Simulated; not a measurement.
# Relaxation around Y on the Sn site in SnO₂

Y on the Sn site in SnO₂, a crystal with space group P4₂/mnm: neutral, in a supercell of 72 atoms whose total spin moment was set to 1 μB. The atoms were relaxed with r²SCAN.

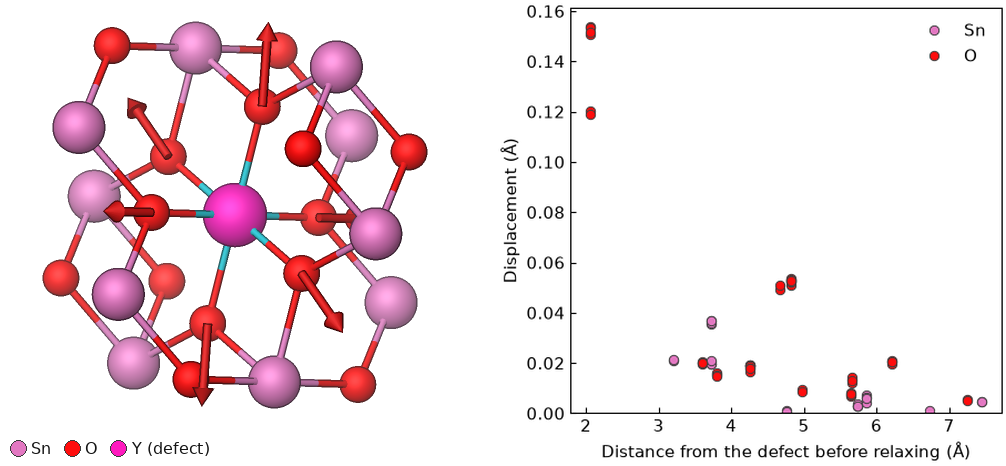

Left: the surroundings of the defect before relaxing, with arrows 10 times as long as the displacements. Right: how far each other atom moves.

The nearest neighbours of the Y atom are six O. Their distance from it grows from 2.06 to 2.20 Å on average. The largest displacement of another atom is 0.15 Å; beyond 4.8 Å, half the shortest distance between a defect and its periodic image, no atom moves by more than 0.06 Å.

Cost of the run (relaxation of atoms, r2SCAN, spin-polarised, YSn23O48, 72 atoms, k-mesh 1×1×1, cutoff 500 eV): 6.8 min of wall time on 4 threads of Arm Neoverse V1, shared host.
